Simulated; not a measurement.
**Single-point calculation of CH$_{7}$FOSi$_{2}$ (charge +1)**

CH$_{7}$FOSi$_{2}$, charge +1, multiplicity 2, computed with UKS B3LYP/def2-SVPD.

The geometry comes from this level: PBE0-D4/def2-TZVP.

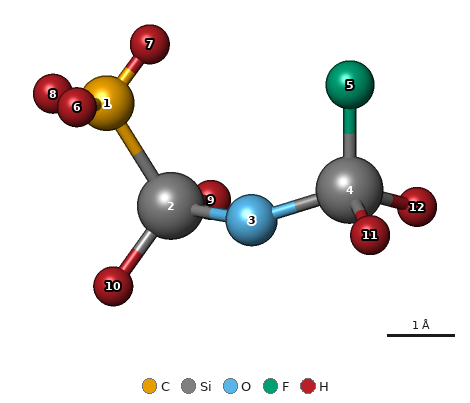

**Figure 1.** The input geometry (ball-and-stick view, seen at a tilt; atoms are numbered from 1 in the order of the input). Bond lengths as drawn: C–H 1.09 Å, C–Si 1.86 Å, F–Si 1.60 Å, H–Si 1.48 to 1.49 Å and O–Si 1.61 to 1.65 Å.

### The input
```yaml
crystal:
  periodic: [false, false, false]
  atoms:
    - {symbol: C, position_ang: [-1.893336, 0.260856, -0.261580]}
    - {symbol: Si, position_ang: [-0.468501, -0.867333, -0.639956]}
    - {symbol: O, position_ang: [0.776635, -0.585749, 0.402132]}
    - {symbol: Si, position_ang: [2.009315, 0.377348, 0.798577]}
    - {symbol: F, position_ang: [1.475581, 1.867794, 1.009117]}
    - {symbol: H, position_ang: [-2.255368, 0.104283, 0.757126]}
    - {symbol: H, position_ang: [-1.597004, 1.307666, -0.362296]}
    - {symbol: H, position_ang: [-2.721445, 0.072518, -0.950363]}
    - {symbol: H, position_ang: [0.015653, -0.652057, -2.031157]}
    - {symbol: H, position_ang: [-0.852737, -2.291984, -0.477026]}
    - {symbol: H, position_ang: [2.580035, -0.078734, 2.081869]}
    - {symbol: H, position_ang: [3.008172, 0.430290, -0.292343]}
basis:
  gaussian: {orbitals: def2-SVPD, nuclear_model: gaussian}
total_charge: 1
magnetization: {spin_polarized: true, initial_magnetization: 1}
hamiltonian: {xc: {name: B3LYP}}
accuracy: high
```

Command:
```bash
dft run in.yaml --threads 4 --pin off --events-out ev --progress --plain --max-ram 10444MiB
```

### Output
```
Functional definition: B3LYP
  name "B3LYP"
  cite "Stephens, Devlin, Chabalowski & Frisch, J. Phys. Chem. 98, 11623 (1994) doi:10.1021/j100096a001"
  cite "Becke, Phys. Rev. A 38, 3098 (1988) doi:10.1103/PhysRevA.38.3098"
  cite "Lee, Yang & Parr, Phys. Rev. B 37, 785 (1988) doi:10.1103/PhysRevB.37.785"
  cite "Vosko, Wilk & Nusair, Can. J. Phys. 58, 1200 (1980) doi:10.1139/p80-159"
  parameter a0 = 0.2
  parameter ax = 0.72
  parameter ac = 0.81
  exchange = (1 - a0 - ax)*slater_x + ax*b88_x + a0*exact_x
  correlation = (1 - ac)*vwn_rpa_c + ac*lyp_c
3371 factors; integrals over basis functions are off by at most 3.5e-9 eV
mean field evaluation 1: about -21635.5217 eV, gradient 7.3e1 eV
mean field evaluation 2: about -21578.2709 eV, gradient 1.4e2 eV
mean field evaluation 4: about -21653.0578 eV, gradient 2.0e1 eV
mean field evaluation 8: about -21655.7894 eV, gradient 6.0e-1 eV
mean field evaluation 16: about -21655.8994 eV, gradient 1.0e-2 eV
mean field evaluation 32: about -21655.8994 eV, gradient 8.0e-6 eV
mean field evaluation 64: about -21655.7462 eV, gradient 1.5e0 eV
mean field -21655.89939086 eV, -795.8396237182 hartree, gradient 5.1e-8 eV, S^2 0.756519; 4 other end points of the search recorded, 0 dependent functions left out
reference -21655.89944378 eV, -795.8396256631 hartree; 29, 28 occupied and 141, 142 virtual orbitals, 3371 factors
Total energy: -21655.89944378 eV, -795.8396256631 hartree
```

### Summary

```json
{"quantity": "outcome", "value": "converged"}
{"quantity": "total energy", "value": "−21655.8994 eV"}
{"quantity": "⟨S²⟩", "value": "0.757"}
{"quantity": "SCF solution under orbital rotations", "value": "stable"}
{"quantity": "hardware", "value": "4 threads of Arm Neoverse N1, 23 GiB of memory available, shared host"}
{"quantity": "wall time", "value": "44 s (CPU time 2.8 min)"}
{"quantity": "peak memory", "value": "1.2 GiB"}
```
